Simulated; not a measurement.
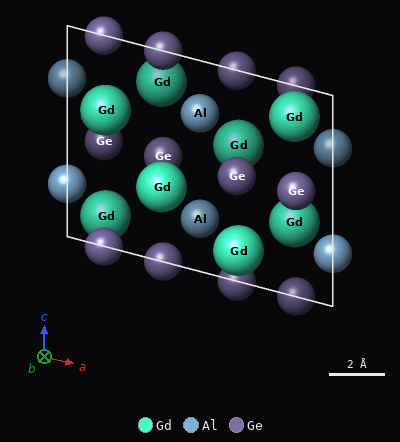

*The structure (spheres-only view of the cell 2 times as large as that of the calculation, set on its symmetry axes, along the b axis). An atom can appear more than once, as a periodic image.*

Gd₂AlGe₂: single-point calculation (part 1 of 2)

The run: single-point calculation of Gd₂AlGe₂ (C2/c, 10 atoms in the cell). Method and program: DFT r2SCAN, scalar-relativistic, plane waves, PAW, spin-polarised.

The structure derives from an entry of the Crystallography Open Database. Figures and captions count atoms from 1; the log counts them from 0 in places.

**The input**
```yaml
crystal:
  lattice:
    - [5.07982106, -2.85129162, 0.0]
    - [5.07982106, 2.85129162, 0.0]
    - [-1.98163187, 0.0, 7.53799092]
  atoms:
    - { symbol: Gd, position: [0.22539, 0.48513, 0.35259], spin: 7.0 }
    - { symbol: Gd, position: [0.51487, 0.77461, 0.14741], spin: 7.0 }
    - { symbol: Gd, position: [0.77461, 0.51487, 0.64741], spin: 7.0 }
    - { symbol: Gd, position: [0.48513, 0.22539, 0.85259], spin: 7.0 }
    - { symbol: Al, position: [0.8364, 0.1636, 0.25] }
    - { symbol: Al, position: [0.1636, 0.8364, 0.75] }
    - { symbol: Ge, position: [0.009, 0.268, 0.9984] }
    - { symbol: Ge, position: [0.732, 0.991, 0.5016] }
    - { symbol: Ge, position: [0.991, 0.732, 0.0016] }
    - { symbol: Ge, position: [0.268, 0.009, 0.4984] }
basis:
  ecutwfc: 500
kpoints:
  mp_grid: { grid: [4, 4, 4] }
hamiltonian:
  xc: r2scan
scf:
  occupations: { method: gaussian, width: 0.1 }
  lower_state_search: "off"
output:
  forces: true
  stress: true
  eigenvalues: true
  populations: true
  hubbard: { sites: [{ species: Gd, l: f }] }
magnetization:
  spin_polarized: true
```

Launch command:
```bash
dft run input.yaml --threads 8 --pin off --max-ram 14336MiB --backend cpu --events-out ev --progress --plain --runs-dir out
```

**Log**
```
Gd: projections on atomic orbitals take those of the free atom [Kr 4d10] 4f7 5s2 5p6 5d1 6s2, of charge +0.00 (hamiltonian.pseudopotentials.projection_atoms); the dataset's partial waves leave at most 2.5e-4 of an orbital's norm unspanned inside its sphere
Engine: dft, aarch64-unknown-linux-gnu
Pseudopotentials: kind: paw
Pseudopotential: Gd, paw, valence charge 18, recommended cutoff 500 eV (meta_gga), Gd.paw
Pseudopotential: Al, paw, valence charge 3, recommended cutoff 500 eV (meta_gga), Al.paw
Pseudopotential: Ge, paw, valence charge 14, recommended cutoff 500 eV (meta_gga), Ge.paw
Functional definition: r2SCAN
  parameter k0 = 0.174
  parameter k1 = 0.065
  parameter a1 = 4.9479
  exchange = r2scan_x(k0 = k0, k1 = k1, a1 = a1)
  correlation = r2scan_c
Crystal: 10 atoms, lattice volume = 218.361 Å³
Basis set: ecut = 500 eV, 5571 PW (Γ), exchange–correlation on 180×180×240 points (64 copies of the dense FFT grid, shifted against one another)
Bands: 98, of which v1, the nominal top of the filled ones, is band 67 counted from 1 (66 counted from 0)
Symmetry: 4 space group operations
Space group: C2/c (ITA 15), of the structure as read, at distance tolerance 6.0e-5 Å
Magnetic group: BNS 15.85 (UNI 92), of the structure as read, at distance tolerance 6.0e-5 Å
k-points: 24 of 64
Non-local potential: Gd, projectors of the file, l = 0: 3, l = 1: 2, l = 2: 2, l = 3: 3
Non-local potential: Al, projectors of the file, l = 0: 2, l = 1: 2, l = 2: 1
Non-local potential: Ge, projectors of the file, l = 0: 2, l = 1: 2, l = 2: 3, l = 3: 1
PAW form: soft (Blöchl's): semilocal exchange-correlation on the pseudo side does not see the compensation charge
PAW frozen core: Gd, regenerated for the run's functional (the file was generated under x = pbe(κ = 0.804, μ = 0.2195149727645171), c = pbe(β = 0.06672455060314922))
PAW frozen core: Al, regenerated for the run's functional (the file was generated under x = pbe(κ = 0.804, μ = 0.2195149727645171), c = pbe(β = 0.06672455060314922))
PAW frozen core: Ge, regenerated for the run's functional (the file was generated under x = pbe(κ = 0.804, μ = 0.2195149727645171), c = pbe(β = 0.06672455060314922))
PAW one-centre angular grid: Gd, 2702 points (default); XC on 224 Gauss nodes
PAW one-centre angular grid: Al, 302 points (default); XC on 160 Gauss nodes
PAW one-centre angular grid: Ge, 590 points (default); XC on 160 Gauss nodes
Initial density: superposition of atomic densities (chi_scale 0.1, normalization cell, long waves kept (reshape's long-wave potential 0.00 eV rms))
Starting moments: Σ|m| = 28 μB on 4 of 10 sites
Initial wavefunctions: pseudopotential atomic-orbital guess
Functional: x = r2scan, c = r2scan; τ floored in thin density (d = 2e-4 eV/Å³)
SCF iter   1: F=-55674.214142 eV  HF=-55666.589185 eV  |F-HF|=7.62e0  |Δ(HF+E_count)|=         —  Δρ=1.92e-1 (↑1.92e-1 ↓1.89e-1)  dr2=1.07e1  dr2_τ=1.53e0  dr2_m=7.15e1  M=29.788 μB ∫|m|=30.322 μB  β_m=1.00  ethr=3.10e-3  ⟨swp⟩=5.8  Hψ=16052  notcnv=0  defer=36
preconditioner: auto → Kerker (q_TF=auto, 2.515 Å⁻¹)  [metal: Δε(μ)=0.020 eV  Ē_g=14.741 eV  σ=0.100 eV  W_gap=0.11  n_scr=58 (ndim 8)  ℏωp=28.2 eV  f_vac=0.000  D(μ)=10.69/eV (n_scr^D=100)]
spin=Collinear: Kerker preconditioning applied to the charge; magnetization (m = ρ↑ − ρ↓) channel mixes plain (no charge-response kernel on spin).
SCF iter   2: F=-55680.882819 eV  HF=-55648.013263 eV  |F-HF|=3.29e1  |Δ(HF+E_count)|=    1.86e1  Δρ=5.32e-2 (↑2.52e-2 ↓5.32e-2)  dr2=3.85e0  dr2_τ=2.32e-1  dr2_m=2.58e0  M=29.807 μB ∫|m|=30.786 μB  β_m=1.00  ethr=3.10e-3  ⟨swp⟩=3.0  Hψ=11667  notcnv=0  defer=577  κ⁻¹=1.0e0(r=1)
SCF iter   3: F=-55682.593633 eV  HF=-55657.503515 eV  |F-HF|=2.51e1  |Δ(HF+E_count)|=    9.49e0  Δρ=1.53e-2 (↑1.19e-2 ↓1.53e-2)  dr2=1.84e0  dr2_τ=7.71e-3  dr2_m=2.45e-2  M=29.639 μB ∫|m|=30.653 μB  β_m=1.00  ethr=2.87e-3  ⟨swp⟩=2.0  Hψ=6185  notcnv=0  defer=577  κ⁻¹=6.8e-2(r=2)
SCF iter   4: F=-55684.140136 eV  HF=-55670.055749 eV  |F-HF|=1.41e1  |Δ(HF+E_count)|=    1.26e1  Δρ=4.59e-3 (↑3.79e-3 ↓4.59e-3)  dr2=1.72e-1  dr2_τ=8.55e-3  dr2_m=2.90e-3  M=29.609 μB ∫|m|=30.606 μB  β_m=1.00  ethr=1.37e-3  ⟨swp⟩=2.4  Hψ=9070  notcnv=0  defer=578  κ⁻¹=1.6e-3(r=3)
SCF iter   5: F=-55684.638961 eV  HF=-55677.332548 eV  |F-HF|=7.31e0  |Δ(HF+E_count)|=    7.28e0  Δρ=3.20e-3 (↑2.13e-3 ↓3.20e-3)  dr2=9.80e-2  dr2_τ=6.63e-3  dr2_m=4.50e-3  M=29.618 μB ∫|m|=30.619 μB  β_m=1.00  ethr=1.28e-4  ⟨swp⟩=2.5  Hψ=9124  notcnv=0  defer=593  κ⁻¹=1.6e-4(r=4)
SCF iter   6: F=-55684.908006 eV  HF=-55681.040114 eV  |F-HF|=3.87e0  |Δ(HF+E_count)|=    3.71e0  Δρ=2.49e-3 (↑2.49e-3 ↓1.28e-3)  dr2=1.42e-2  dr2_τ=3.31e-3  dr2_m=5.30e-3  M=29.669 μB ∫|m|=30.663 μB  β_m=1.00  ethr=7.31e-5  ⟨swp⟩=2.5  Hψ=9173  notcnv=0  defer=588  κ⁻¹=2.9e-5(r=5)
SCF iter   7: F=-55685.110078 eV  HF=-55683.134508 eV  |F-HF|=1.98e0  |Δ(HF+E_count)|=    2.09e0  Δρ=1.38e-3 (↑9.35e-4 ↓1.38e-3)  dr2=1.40e-3  dr2_τ=2.37e-3  dr2_m=2.24e-3  M=29.686 μB ∫|m|=30.677 μB  β_m=1.20  ethr=1.06e-5  ⟨swp⟩=2.0  Hψ=7562  notcnv=0  defer=588
Mixer restart at iter 7: flushing history
spin-set hold released at iteration 7 (site moments contracting): the magnetisation degrees of freedom join the quasi-Newton model from the next iteration; the mixer history was flushed
SCF iter   8: F=-55685.188244 eV  HF=-55684.203934 eV  |F-HF|=9.84e-1  |Δ(HF+E_count)|=    1.07e0  Δρ=1.10e-3 (↑4.87e-4 ↓1.10e-3)  dr2=1.72e-3  dr2_τ=1.16e-3  dr2_m=7.76e-4  M=29.700 μB ∫|m|=30.692 μB  β_m=1.20  ethr=1.04e-6  ⟨swp⟩=3.0  Hψ=9770  notcnv=0  defer=588  κ⁻¹=1.0e0(r=1)
SCF iter   9: F=-55685.239526 eV  HF=-55684.989084 eV  |F-HF|=2.50e-1  |Δ(HF+E_count)|=   7.85e-1  Δρ=6.82e-4 (↑3.60e-4 ↓6.82e-4)  dr2=8.66e-4  dr2_τ=2.62e-4  dr2_m=2.59e-4  M=29.713 μB ∫|m|=30.706 μB  β_m=1.20  ethr=1.04e-6  ⟨swp⟩=3.1  Hψ=10086  notcnv=0  defer=588  κ⁻¹=3.3e-1(r=2)
SCF iter  10: F=-55685.254709 eV  HF=-55685.252667 eV  |F-HF|=2.04e-3  |Δ(HF+E_count)|=   2.64e-1  Δρ=2.04e-4 (↑1.99e-4 ↓2.04e-4)  dr2=2.50e-4  dr2_τ=1.11e-5  dr2_m=1.66e-6  M=29.727 μB ∫|m|=30.720 μB  β_m=1.20  ethr=6.46e-7  ⟨swp⟩=3.0  Hψ=11354  notcnv=0  defer=588  κ⁻¹=1.3e-2(r=3)
SCF iter  11: F=-55685.255314 eV  HF=-55685.256082 eV  |F-HF|=7.67e-4  |Δ(HF+E_count)|=   3.41e-3  Δρ=1.59e-4 (↑1.59e-4 ↓1.59e-4)  dr2=1.55e-4  dr2_τ=2.98e-6  dr2_m=1.50e-7  M=29.726 μB ∫|m|=30.720 μB  β_m=1.20  ethr=1.86e-7  ⟨swp⟩=2.0  Hψ=7531  notcnv=0  defer=588  κ⁻¹=4.3e-3(r=4)
SCF iter  12: F=-55685.255376 eV  HF=-55685.254944 eV  |F-HF|=4.32e-4  |Δ(HF+E_count)|=   1.14e-3  Δρ=7.54e-5 (↑7.54e-5 ↓5.66e-5)  dr2=3.11e-5  dr2_τ=7.01e-7  dr2_m=1.46e-6  M=29.726 μB ∫|m|=30.722 μB  β_m=1.20  ethr=1.16e-7  ⟨swp⟩=2.0  Hψ=7529  notcnv=0  defer=588  κ⁻¹=1.9e-3(r=5)
SCF iter  13: F=-55685.255455 eV  HF=-55685.255523 eV  |F-HF|=6.85e-5  |Δ(HF+E_count)|=   5.79e-4  Δρ=2.77e-5 (↑2.68e-5 ↓2.77e-5)  dr2=9.80e-6  dr2_τ=7.32e-8  dr2_m=1.88e-8  M=29.727 μB ∫|m|=30.723 μB  β_m=1.20  ethr=2.32e-8  ⟨swp⟩=2.0  Hψ=7685  notcnv=0  defer=588  κ⁻¹=6.8e-4(r=6)
SCF iter  14: F=-55685.255420 eV  HF=-55685.254774 eV  |F-HF|=6.46e-4  |Δ(HF+E_count)|=   7.49e-4  Δρ=2.34e-5 (↑2.34e-5 ↓2.27e-5)  dr2=2.39e-6  dr2_τ=5.08e-7  dr2_m=4.79e-7  M=29.727 μB ∫|m|=30.723 μB  β_m=1.20  ethr=7.31e-9  ⟨swp⟩=3.0  Hψ=8297  notcnv=0  defer=588  κ⁻¹=1.4e-4(r=7)
SCF iter  15: F=-55685.255460 eV  HF=-55685.255447 eV  |F-HF|=1.32e-5  |Δ(HF+E_count)|=   6.73e-4  Δρ=1.85e-5 (↑1.85e-5 ↓9.62e-6)  dr2=1.21e-6  dr2_τ=6.99e-8  dr2_m=1.04e-7  M=29.726 μB ∫|m|=30.722 μB  β_m=1.20  ethr=1.78e-9  ⟨swp⟩=3.0  Hψ=8193  notcnv=0  defer=588  κ⁻¹=9.4e-5(r=8)
SCF iter  16: F=-55685.255463 eV  HF=-55685.255475 eV  |F-HF|=1.20e-5  |Δ(HF+E_count)|=   2.76e-5  Δρ=9.57e-6 (↑9.57e-6 ↓7.55e-6)  dr2=5.11e-7  dr2_τ=1.32e-8  dr2_m=8.90e-9  M=29.726 μB ∫|m|=30.722 μB  β_m=1.20  ethr=9.05e-10  ⟨swp⟩=2.0  Hψ=7343  notcnv=0  defer=588  κ⁻¹=8.9e-6(r=8)
SCF iter  17: F=-55685.255463 eV  HF=-55685.255455 eV  |F-HF|=8.18e-6  |Δ(HF+E_count)|=   1.96e-5  Δρ=6.27e-6 (↑3.38e-6 ↓6.27e-6)  dr2=1.04e-7  dr2_τ=6.26e-9  dr2_m=6.25e-9  M=29.726 μB ∫|m|=30.722 μB  β_m=1.20  ethr=3.81e-10  ⟨swp⟩=2.0  Hψ=7345  notcnv=0  defer=588  κ⁻¹=3.8e-6(r=8)
SCF iter  18: F=-55685.255464 eV  HF=-55685.255464 eV  |F-HF|=2.76e-7  |Δ(HF+E_count)|=   9.03e-6  Δρ=2.15e-6 (↑2.15e-6 ↓1.56e-6)  dr2=2.06e-8  dr2_τ=9.25e-10  dr2_m=4.36e-10  M=29.726 μB ∫|m|=30.722 μB  β_m=1.20  ethr=7.46e-11  ⟨swp⟩=13.2  Hψ=24504  notcnv=0  κ⁻¹=2.9e-5(r=8)
SCF iter  19: F=-55685.255464 eV  HF=-55685.255464 eV  |F-HF|=4.25e-7  |Δ(HF+E_count)|=   7.24e-7  Δρ=1.08e-6 (↑1.08e-6 ↓7.92e-7)  dr2=6.85e-9  dr2_τ=9.55e-10  dr2_m=5.35e-10  M=29.726 μB ∫|m|=30.722 μB  β_m=1.20  ethr=1.54e-11  ⟨swp⟩=3.5  Hψ=13537  notcnv=0  κ⁻¹=1.5e-5(r=8)
SCF iter  20: F=-55685.255464 eV  HF=-55685.255464 eV  |F-HF|=1.40e-8  |Δ(HF+E_count)|=   4.69e-7  Δρ=3.58e-7 (↑2.69e-7 ↓3.58e-7)  dr2=5.01e-10  dr2_τ=9.22e-12  dr2_m=2.86e-11  M=29.726 μB ∫|m|=30.722 μB  ethr=5.11e-12  ⟨swp⟩=3.6  Hψ=12661  notcnv=0
SCF 1 converged in 20 iterations: F = -55685.255464 eV  dr2 = 5.01e-10
  greatest PAW one-centre occupation: 0.998 electrons in one spin orbital (limit 2), on the Ge atom at site 8 (counted from 0), in its partial waves of l = 2
```

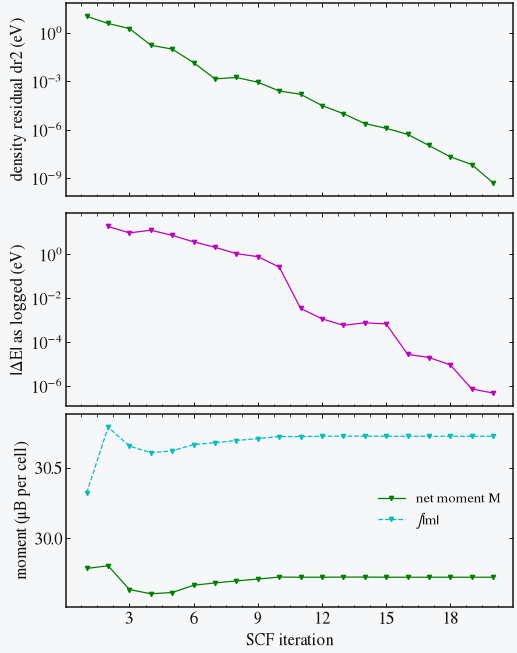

*Convergence of the self-consistent field: density residual dr2, size of the energy change and magnetic moment against the SCF iteration.*

The residual falls almost steadily, with no more than small rises. The net moment goes from 29.8 to 29.7 μB per cell.

```
this state was not tested for a lower state beside it, because the mixer in use, unlike msr1, does not test its closes by its own steps (another_mixer; see scf.mixing.algorithm and scf.lower_state_search)
SCF converged after 20 iterations
Magnetization: 29.7262 μB (81.8631 up, 52.1369 down)
Absolute magnetization: 30.7186 μB (∫|ρ↑−ρ↓|, with the PAW one-centre terms)
Spin contamination: 0.2149 ħ² per cell (⟨S²⟩ above its minimum at these occupations)
Per-site moments (μB) at R_I (Å): [(7.200321323692546, 1.26330498200794), (7.200321323692546, 1.2633049820079398), (7.200321323692547, 1.26330498200794), (7.200321323692545, 1.2633049820079398), (-0.036327181186422294, 1.1019759403511031), (-0.03632718118642269, 1.1019759403511031), (-0.0654715127130437, 1.0908730336411285), (-0.06547151271304437, 1.0908730336411283), (-0.06547151271304351, 1.0908730336411285), (-0.06547151271304438, 1.0908730336411283)]
Free energy (F): -55685.255464 eV
Harris-Foulkes:  -55685.255464 eV  (|F-HF|=1.40e-8)
Internal energy: -55685.238393 eV  (E = F + TS)
E sigma→0 (E₀):  -55685.246928 eV
Entropy (-TS):   -0.017071 eV (-1.707 meV/atom)
Fermi energy:    12.441247 eV
--- Per-component energies (eV) ---
  E_band       = -497.188677
  E_kinetic    = 2111.916207
  E_local      = -17622.620249  (includes V_loc(G=0)·N_el)
  E_nonlocal   = 2831.460161
  E_hartree    = 7631.188579
  E_xc         = -1259.923701
  E_vxc        = -1475.829845  (∫ρ·V_xc dr)
  E_paw        = -34950.694905  (= ΣΔE_a)
  E_vpaw       = -1683.246620  (= ΣTr[D̂ρ^β])
  E_aug_tail   = 0.000062  (compensation charges beyond the density's cutoff)
  E_vtau       = 78.756544  (kinetic-family band-sum trace: ∫τ·v_τ [+ j·A + Jᵃ·Aᵃ] dr)
  E_ewald      = -14423.458568
  E_core_change = -3.105978  (= ΣΔE_core)
  E_smearing   = -0.017071  (= −TS)
  E_closure    = -0.000000  (closes the sum)
  Σ components = -55685.255464   (vs F -55685.255464, Δ=0.00e0)
--- Forces (eV/Å), atoms counted from 1 ---
  atom   1  Gd    -0.04886375     0.04804403     0.01551225
  atom   2  Gd     0.04886375     0.04804403    -0.01551225
  atom   3  Gd     0.04886375    -0.04804403    -0.01551225
  atom   4  Gd    -0.04886375    -0.04804403     0.01551225
  atom   5  Al     0.00000000    -0.23934098     0.00000000
  atom   6  Al     0.00000000     0.23934098     0.00000000
  atom   7  Ge    -0.13282865    -0.08774747    -0.01455205
  atom   8  Ge     0.13282865    -0.08774747     0.01455205
  atom   9  Ge     0.13282865     0.08774747     0.01455205
  atom  10  Ge    -0.13282865     0.08774747    -0.01455205
  max |Σ_I F_I| component: 2.78e-17 eV/Å
```

The r2SCAN single point behind this (10 atoms in its input) took 45 s of wall time on 8 threads of Arm Neoverse V2, with a peak memory of 2.5 GiB. The host was shared with other jobs. The program was a development build.
